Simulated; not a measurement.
# Geometry relaxation, with input and output: Mg6ClO6 (part 4 of 4)

The same run, continued: Mg6ClO6 (slab, 26 atoms in the cell); DFT PBE-D3(BJ), scalar-relativistic, plane waves, PAW, PAW set soft_1, no spin polarisation; cutoff 420 eV, 3×3×1 k-mesh, Gaussian smearing of 0.02 eV. The structure derives from an entry of the Crystallography Open Database. The input holds or restrains some coordinates. It belongs to a series of runs on one base structure; here: end point B relaxed.

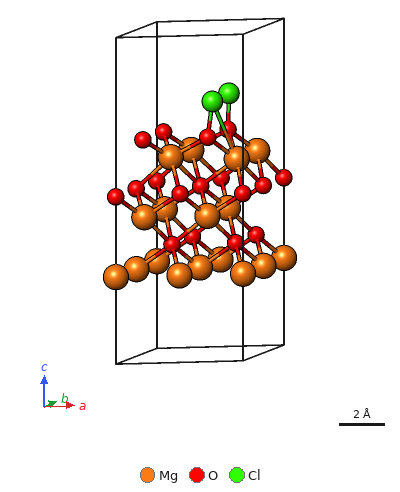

Figure 1. The geometry at step 17 of the log (ball-and-stick view of the cell of the calculation, with the vacuum cut short, seen slightly off an axis).

Trajectory as extended XYZ, continued:
```
26
Lattice="5.7940 0.0000 0.0000 2.8970 5.0178 0.0000 0.0000 0.0000 18.9135" Properties=species:S:1:pos:R:3:forces:R:3 step=14 energy=-32075.83067
Mg    0.0000    0.0000    1.0000   -0.0076  -0.0019   0.6760
O     4.3455    4.1815    2.1827    0.0622  -0.0064  -0.5493
Mg    1.4485    2.5089    1.0000   -0.0111   0.0093   0.6313
O     2.8970    1.6726    2.1827    0.0385  -0.0195  -0.4850
Mg    2.8970    0.0000    1.0000    0.0105  -0.0027   0.5705
O     7.2425    4.1815    2.1827   -0.0505   0.0288  -0.7318
Mg    4.3455    2.5089    1.0000    0.0119  -0.0007   0.5742
O     5.7940    1.6726    2.1827   -0.0185   0.0486  -0.7771
Mg    5.7909    3.3621    3.5345   -0.0099   0.0033  -0.1125
O     7.2164    2.5258    4.6051   -0.0107  -0.0176   0.0968
Mg    4.3422    0.8525    3.5560   -0.0361  -0.0623  -0.0831
O     5.7896    0.0109    4.5929   -0.0630  -0.0516   0.0490
Mg    2.9099    3.3241    3.5768   -0.0264   0.0793  -0.1228
O     4.3788    2.5101    4.6571    0.0557  -0.0945   0.1338
Mg    1.4626    0.8423    3.5697    0.0742  -0.0188  -0.1073
O     2.9179    0.0003    4.6768    0.0722  -0.0164   0.0513
Mg    2.8681    1.6621    6.2899    0.4006  -0.0253  -0.4688
O     4.4165    0.7684    7.0928    0.3112   0.1046   0.1485
Mg    4.2911    4.1941    6.0253    0.1374   0.0297  -0.0641
O     5.7842    3.3457    7.0450    0.0212   0.1205   0.2200
Mg    5.8520    1.6602    5.9421   -0.2493  -0.0504  -0.0846
O     1.3887    0.8203    6.9950   -0.1635  -0.1344   0.1729
Mg    7.2780    4.1336    5.9422    0.0284   0.1052  -0.0726
O     2.8774    3.3772    6.9644   -0.0741   0.0998   0.3543
Cl    5.7608    3.5164    8.6907   -0.0045  -0.1812  -0.1956
Cl    7.9805    5.5586    8.5832   -0.4982   0.0542   0.1750
26
Lattice="5.7940 0.0000 0.0000 2.8970 5.0178 0.0000 0.0000 0.0000 18.9135" Properties=species:S:1:pos:R:3:forces:R:3 step=15 energy=-32075.96764
Mg    0.0000    0.0000    1.0000   -0.0105  -0.0006   0.6005
O     4.3455    4.1815    2.1827    0.0636  -0.0234  -0.4690
Mg    1.4485    2.5089    1.0000   -0.0081   0.0111   0.5612
O     2.8970    1.6726    2.1827    0.0463  -0.0198  -0.4150
Mg    2.8970    0.0000    1.0000    0.0154  -0.0044   0.4997
O     7.2425    4.1815    2.1827   -0.0336   0.0200  -0.6861
Mg    4.3455    2.5089    1.0000    0.0086  -0.0052   0.5011
O     5.7940    1.6726    2.1827   -0.0224   0.0383  -0.6993
Mg    5.7901    3.3540    3.5301    0.0259  -0.0189  -0.0599
O     7.2199    2.5245    4.6105    0.0322  -0.0514   0.0624
Mg    4.3442    0.8453    3.5480   -0.0094  -0.0476  -0.0685
O     5.7913    0.0090    4.5969   -0.0244  -0.0414   0.0023
Mg    2.9101    3.3282    3.5706   -0.0303   0.0446  -0.0713
O     4.3768    2.5001    4.6663    0.0151  -0.0599   0.0858
Mg    1.4683    0.8388    3.5637    0.0383  -0.0007  -0.0472
O     2.9276   -0.0114    4.6718   -0.0019   0.0197   0.0309
Mg    2.8909    1.6894    6.2377    0.0435  -0.0720  -0.2668
O     4.4139    0.7843    7.0965    0.1797   0.0650   0.3649
Mg    4.3164    4.2011    6.0274   -0.0136  -0.0050   0.0004
O     5.7940    3.3223    7.0615   -0.0263   0.1313   0.0151
Mg    5.8541    1.6370    5.9416   -0.0544  -0.0298   0.0881
O     1.4093    0.8249    7.0043    0.0217   0.0307   0.1001
Mg    7.2708    4.1377    5.9491    0.1919   0.0682   0.0403
O     2.8813    3.4029    6.9912   -0.0309  -0.0364   0.2085
Cl    5.7322    3.4518    8.6973    0.0657  -0.1231  -0.0702
Cl    7.8103    5.6016    8.6672   -0.4822   0.1103  -0.3107
26
Lattice="5.7940 0.0000 0.0000 2.8970 5.0178 0.0000 0.0000 0.0000 18.9135" Properties=species:S:1:pos:R:3:forces:R:3 step=16 energy=-32076.06078
Mg    0.0000    0.0000    1.0000   -0.0083   0.0012   0.5161
O     4.3455    4.1815    2.1827    0.0563  -0.0304  -0.3856
Mg    1.4485    2.5089    1.0000   -0.0075   0.0088   0.4889
O     2.8970    1.6726    2.1827    0.0452  -0.0216  -0.3488
Mg    2.8970    0.0000    1.0000    0.0131  -0.0065   0.4316
O     7.2425    4.1815    2.1827   -0.0256   0.0111  -0.5993
Mg    4.3455    2.5089    1.0000    0.0083  -0.0051   0.4311
O     5.7940    1.6726    2.1827   -0.0204   0.0283  -0.6027
Mg    5.7907    3.3478    3.5298    0.0045  -0.0058  -0.0248
O     7.2253    2.5203    4.6135    0.0319  -0.0323   0.0804
Mg    4.3444    0.8404    3.5409   -0.0127  -0.0300  -0.0311
O     5.7904    0.0081    4.6034   -0.0295  -0.0300   0.0149
Mg    2.9093    3.3326    3.5630   -0.0018   0.0223  -0.0538
O     4.3720    2.4941    4.6711    0.0272  -0.0225   0.0514
Mg    1.4677    0.8351    3.5590    0.0258  -0.0159  -0.0478
O     2.9262   -0.0172    4.6708    0.0048   0.0316   0.0347
Mg    2.8767    1.7054    6.1734   -0.0531  -0.0568  -0.1430
O     4.3830    0.8095    7.0865    0.1260   0.0173   0.3151
Mg    4.3174    4.2062    6.0447   -0.0559   0.0078   0.0604
O     5.8013    3.3220    7.0679   -0.0671   0.1102   0.0446
Mg    5.8529    1.6330    5.9505   -0.0082  -0.0356   0.1072
O     1.4158    0.8374    7.0244    0.0021   0.0201  -0.0011
Mg    7.2762    4.1443    5.9593    0.1973   0.0500   0.0338
O     2.8781    3.4002    7.0165   -0.0249  -0.0220   0.0692
Cl    5.7670    3.3933    8.7037    0.0640  -0.0798  -0.0972
Cl    7.6247    5.6708    8.6943   -0.2913   0.0857  -0.3438
26
Lattice="5.7940 0.0000 0.0000 2.8970 5.0178 0.0000 0.0000 0.0000 18.9135" Properties=species:S:1:pos:R:3:forces:R:3 step=17 energy=-32076.11745
Mg    0.0000    0.0000    1.0000   -0.0130   0.0068   0.4613
O     4.3455    4.1815    2.1827    0.0470  -0.0247  -0.3349
Mg    1.4485    2.5089    1.0000   -0.0147   0.0099   0.4531
O     2.8970    1.6726    2.1827    0.0388  -0.0207  -0.3216
Mg    2.8970    0.0000    1.0000    0.0153  -0.0113   0.3946
O     7.2425    4.1815    2.1827   -0.0279   0.0102  -0.5405
Mg    4.3455    2.5089    1.0000    0.0164  -0.0069   0.3961
O     5.7940    1.6726    2.1827   -0.0202   0.0218  -0.5448
Mg    5.7901    3.3479    3.5371    0.0065  -0.0002  -0.0112
O     7.2295    2.5173    4.6180    0.0080  -0.0006   0.0038
Mg    4.3410    0.8396    3.5380    0.0076  -0.0063  -0.0022
O     5.7834    0.0081    4.6112   -0.0020  -0.0106   0.0082
Mg    2.9095    3.3371    3.5543   -0.0009   0.0050   0.0089
O     4.3704    2.4953    4.6734   -0.0018  -0.0050   0.0112
Mg    1.4629    0.8313    3.5525   -0.0066  -0.0031   0.0190
O     2.9211   -0.0131    4.6742    0.0148  -0.0012   0.0136
Mg    2.8461    1.7055    6.1111    0.0170  -0.0301  -0.0308
O     4.3536    0.8348    7.0759    0.0238  -0.0146   0.0694
Mg    4.2974    4.2117    6.0779    0.0145   0.0080  -0.0107
O     5.7950    3.3416    7.0722   -0.0042   0.0299   0.0195
Mg    5.8431    1.6437    5.9640   -0.0216   0.0091  -0.0147
O     1.4039    0.8549    7.0347    0.0259  -0.0082   0.0136
Mg    7.2903    4.1544    5.9660   -0.0025   0.0187   0.0068
O     2.8628    3.3785    7.0323   -0.0249  -0.0048   0.0371
Cl    5.8308    3.3219    8.7041    0.0622   0.0585  -0.0338
Cl    7.4448    5.7583    8.6967   -0.1578  -0.0296  -0.0697
26
Lattice="5.7940 0.0000 0.0000 2.8970 5.0178 0.0000 0.0000 0.0000 18.9135" Properties=species:S:1:pos:R:3:forces:R:3 step=18 energy=-32076.12663
Mg    0.0000    0.0000    1.0000   -0.0093   0.0066   0.4520
O     4.3455    4.1815    2.1827    0.0286  -0.0171  -0.3000
Mg    1.4485    2.5089    1.0000   -0.0079   0.0033   0.4520
O     2.8970    1.6726    2.1827    0.0296  -0.0176  -0.3017
Mg    2.8970    0.0000    1.0000    0.0098  -0.0035   0.3958
O     7.2425    4.1815    2.1827   -0.0242   0.0137  -0.5123
Mg    4.3455    2.5089    1.0000    0.0088  -0.0073   0.3929
O     5.7940    1.6726    2.1827   -0.0254   0.0138  -0.5048
Mg    5.7886    3.3479    3.5360    0.0066  -0.0065   0.0154
O     7.2287    2.5173    4.6201   -0.0384   0.0118  -0.0011
Mg    4.3397    0.8398    3.5381    0.0030  -0.0014  -0.0167
O     5.7772    0.0082    4.6201    0.0018   0.0251   0.0091
Mg    2.9057    3.3408    3.5568    0.0040  -0.0067  -0.0401
O     4.3656    2.4972    4.6750    0.0260  -0.0102  -0.0122
Mg    1.4567    0.8305    3.5595    0.0091  -0.0039  -0.0590
O     2.9193   -0.0138    4.6734   -0.0057   0.0065   0.0033
Mg    2.8386    1.7065    6.0731   -0.0147   0.0362   0.0835
O     4.3329    0.8458    7.0757    0.0077  -0.0106  -0.0035
Mg    4.2892    4.2153    6.0812   -0.0271  -0.0158   0.0328
O     5.7864    3.3523    7.0759   -0.0191  -0.0046   0.0067
Mg    5.8355    1.6494    5.9817    0.0179  -0.0051  -0.0211
O     1.4094    0.8596    7.0362   -0.0182   0.0260  -0.0150
Mg    7.2851    4.1604    5.9806    0.0069  -0.0204  -0.0244
O     2.8552    3.3697    7.0380    0.0051  -0.0130  -0.0301
Cl    5.8280    3.3221    8.7064    0.0167  -0.0034  -0.0020
Cl    7.2813    5.8278    8.7055    0.0080   0.0045   0.0003
26
Lattice="5.7940 0.0000 0.0000 2.8970 5.0178 0.0000 0.0000 0.0000 18.9135" Properties=species:S:1:pos:R:3:forces:R:3 step=19 energy=-32076.12810
Mg    0.0000    0.0000    1.0000   -0.0126   0.0071   0.4432
O     4.3455    4.1815    2.1827    0.0290  -0.0168  -0.3190
Mg    1.4485    2.5089    1.0000   -0.0134   0.0078   0.4440
O     2.8970    1.6726    2.1827    0.0289  -0.0168  -0.3213
Mg    2.8970    0.0000    1.0000    0.0132  -0.0084   0.3832
O     7.2425    4.1815    2.1827   -0.0278   0.0164  -0.5283
Mg    4.3455    2.5089    1.0000    0.0139  -0.0073   0.3851
O     5.7940    1.6726    2.1827   -0.0275   0.0147  -0.5327
Mg    5.7869    3.3495    3.5364   -0.0010   0.0034   0.0161
O     7.2246    2.5192    4.6172    0.0128  -0.0041  -0.0112
Mg    4.3384    0.8398    3.5352    0.0078   0.0028   0.0291
O     5.7772    0.0101    4.6185   -0.0004  -0.0135  -0.0291
Mg    2.9060    3.3394    3.5533    0.0004   0.0076   0.0277
O     4.3667    2.4967    4.6727   -0.0199   0.0128   0.0048
Mg    1.4576    0.8309    3.5523   -0.0093   0.0059   0.0368
O     2.9167   -0.0098    4.6737   -0.0017  -0.0168  -0.0077
Mg    2.8335    1.7092    6.0885    0.0125  -0.0253  -0.0265
O     4.3332    0.8423    7.0731    0.0030   0.0002   0.0056
Mg    4.2817    4.2168    6.0887    0.0194   0.0131  -0.0172
O     5.7818    3.3518    7.0746    0.0038  -0.0013  -0.0074
Mg    5.8316    1.6498    5.9703   -0.0049   0.0092  -0.0130
O     1.3984    0.8654    7.0359   -0.0010  -0.0114   0.0184
Mg    7.2805    4.1586    5.9696   -0.0113   0.0094  -0.0033
O     2.8470    3.3728    7.0356   -0.0052   0.0111   0.0222
Cl    5.8537    3.3119    8.7032   -0.0031   0.0004   0.0006
Cl    7.3040    5.8198    8.7018   -0.0056  -0.0003   0.0002
26
Lattice="5.7940 0.0000 0.0000 2.8970 5.0178 0.0000 0.0000 0.0000 18.9135" Properties=species:S:1:pos:R:3:forces:R:3 step=20 energy=-32076.12837
Mg    0.0000    0.0000    1.0000   -0.0126   0.0073   0.4491
O     4.3455    4.1815    2.1827    0.0291  -0.0168  -0.3135
Mg    1.4485    2.5089    1.0000   -0.0126   0.0073   0.4490
O     2.8970    1.6726    2.1827    0.0290  -0.0170  -0.3134
Mg    2.8970    0.0000    1.0000    0.0130  -0.0075   0.3898
O     7.2425    4.1815    2.1827   -0.0293   0.0168  -0.5238
Mg    4.3455    2.5089    1.0000    0.0130  -0.0075   0.3898
O     5.7940    1.6726    2.1827   -0.0292   0.0168  -0.5238
Mg    5.7867    3.3494    3.5370    0.0008  -0.0003  -0.0012
O     7.2252    2.5189    4.6175   -0.0009   0.0001  -0.0026
Mg    4.3382    0.8405    3.5371    0.0003  -0.0004  -0.0016
O     5.7767    0.0099    4.6175   -0.0004   0.0005  -0.0022
Mg    2.9056    3.3402    3.5545   -0.0006   0.0006  -0.0006
O     4.3651    2.4976    4.6739    0.0002  -0.0004  -0.0001
Mg    1.4571    0.8313    3.5546   -0.0005   0.0000  -0.0007
O     2.9165   -0.0113    4.6740    0.0002   0.0001  -0.0008
Mg    2.8345    1.7085    6.0871    0.0002   0.0005   0.0010
O     4.3337    0.8430    7.0738   -0.0004   0.0001  -0.0011
Mg    4.2831    4.2175    6.0871   -0.0004  -0.0001   0.0012
O     5.7822    3.3519    7.0738   -0.0004   0.0003  -0.0009
Mg    5.8321    1.6505    5.9710    0.0006  -0.0004   0.0012
O     1.3992    0.8647    7.0365    0.0007  -0.0009   0.0018
Mg    7.2807    4.1593    5.9710    0.0007   0.0000   0.0014
O     2.8478    3.3734    7.0366    0.0005   0.0002   0.0014
Cl    5.8503    3.3126    8.7028   -0.0005   0.0003   0.0002
Cl    7.2990    5.8213    8.7028   -0.0006   0.0005   0.0003
```

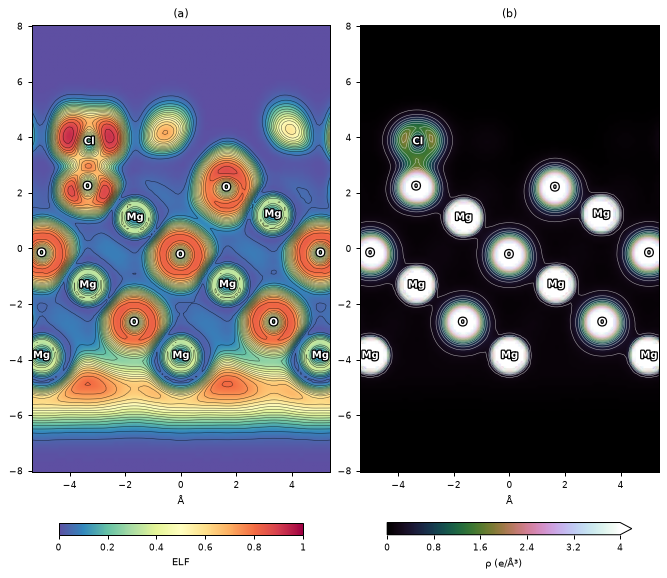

Figure 2. (a) electron localisation function; (b) valence charge density (pseudo) on the (11̄0) plane of the calculation cell, a cut from vacuum to vacuum. Mg–O (1.92 Å): ρ at the midpoint is about 0.5 e/Å³; the ELF is about 0.35 at the midpoint. Mg–O (2.01 Å): ρ is about 0.42 e/Å³ halfway; the ELF is about 0.35 at the midpoint. Mg–O (2.05 Å): ρ is about 0.39 e/Å³ halfway; the ELF is about 0.35 at the midpoint. The density dies away to nearly zero in the vacuum. The fields are those of the smooth PAW valence density.

Summary:

| quantity | value |
| --- | --- |
| outcome | converged under the restraints of the input |
| electrons treated | 206 |
| free energy | −32076.1284 eV |
| Fermi energy | 1.892 eV |
| final volume | 549.88 Å³ |
| largest force (length of the vector) at the end, held atoms and coordinates included | 0.525 eV/Å |
| wall time | 5.9 min (CPU time 23 min) |
| peak memory | 1.9 GiB |

Remarks:

The electronic state found may not be the lowest one. Notes on the run: the exchange-correlation potential is rough where the density is thin.

Hardware used: 4 threads of Arm Neoverse V1. The host was shared, and the program was a development build.
